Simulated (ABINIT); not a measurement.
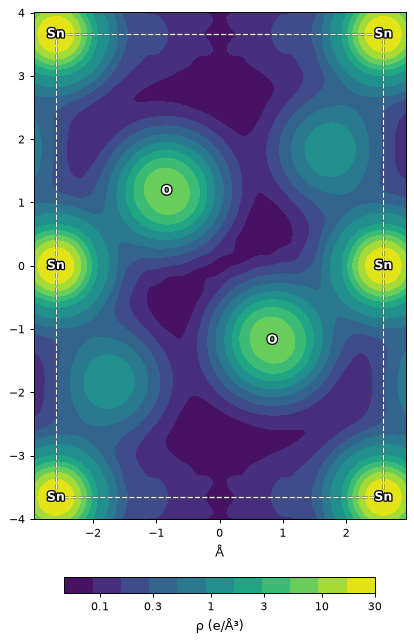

SnO2. Valence pseudo-density on the (101) plane of the conventional cell.

Space group Pa-3; a structure from a database of computed crystals, not necessarily the ambient phase; computed pressure about −10 GPa in this cell.

These are results of ABINIT 10.8.3, Kohn-Sham DFT of a periodic cell, r2SCAN, JTH PAW PBE v2.0, not measurements.

Core electrons are frozen (PAW), and the valence fields are smoothed inside the atomic spheres.

Input file:

```
# Datasets: ground state, then fixed potential
ndtset 2

# Pseudopotentials
pp_dirpath "./"
pseudos "Sn.GGA_PBE-JTH.xml, O.GGA_PBE-JTH.xml"

# Structure
acell 5.175256 5.175256 5.175256 Angstrom
rprim
     1.0000000000     0.0000000000     0.0000000000
     0.0000000000     1.0000000000     0.0000000000
     0.0000000000     0.0000000000     1.0000000000
ntypat 2
znucl 50 8
natom 12
typat 1 1 1 1 2 2 2 2 2 2 2 2
xred
     0.0000000000     0.0000000000     0.0000000000
     0.5000000000     0.0000000000     0.5000000000
     0.5000000000     0.5000000000     0.0000000000
     0.0000000000     0.5000000000     0.5000000000
     0.6610980000     0.8389020000     0.1610980000
     0.8389020000     0.1610980000     0.6610980000
     0.1610980000     0.6610980000     0.8389020000
     0.3389020000     0.3389020000     0.3389020000
     0.6610980000     0.6610980000     0.6610980000
     0.8389020000     0.3389020000     0.1610980000
     0.1610980000     0.8389020000     0.3389020000
     0.3389020000     0.1610980000     0.8389020000

# Plane-wave basis
ecut 28.0
pawecutdg 50.0

# Exchange and correlation
ixc -497498
usekden 1
pawxcdev 0

# Bands and occupations
occopt 3
tsmear 0.00183747

# SCF cycle
nstep 100

# Output
iomode 3
prtwf 0
prteig 0
prtebands 0
enunit 1
prtden1 1
prtkden1 1
prtvha1 1
prtvclmb1 1
prtpot1 1

# Dataset 1
kptopt1 1
ngkpt1 3 3 3
nshiftk1 1
shiftk1 0.0 0.0 0.0
nband1 63
tolvrs1 1.0e-7

# Dataset 2: bands along G-X-M-G-R-X
iscf2 -2
getden2 1
getkden2 1
nband2 69
nbdbuf2 4
tolwfr2 1.0e-11
kptopt2 -5
ndivsm2 6
prteig2 1
kptbounds2
     0.0000000000     0.0000000000     0.0000000000
     0.0000000000     0.5000000000     0.0000000000
     0.5000000000     0.5000000000     0.0000000000
     0.0000000000     0.0000000000     0.0000000000
     0.5000000000     0.5000000000     0.5000000000
     0.0000000000     0.5000000000     0.0000000000
```

Run with:

```sh
mpirun --bind-to none -np 4 abinit run.abi > log 2>&1
```

Below, planes, directions and counts refer to the conventional cell (a = 5.18 Å, b = 5.18 Å, c = 5.18 Å, α = 90.00°, β = 90.00°, γ = 90.00°).

Question: What does the map show?

Answer:
- The plane passes through Sn and O nuclei.
- Atoms just off the plane (O, 0.7 Å away) can leave unmarked features too.
- Sn–O (2.11 Å): ρ at the midpoint is about 0.58 e/Å³.
- Between the atoms the lowest density in this plane is 0.05 e/Å³.

Question: Metal or insulator at this level of theory?

Answer: It is gapped, with a Kohn–Sham gap of 1.1 eV on the k-point mesh, an upper bound to the gap of this method.

The r2SCAN band structure behind this (12 atoms in its input) took 8 min on 4 MPI ranks of Arm Neoverse V2. The host was shared with other jobs.
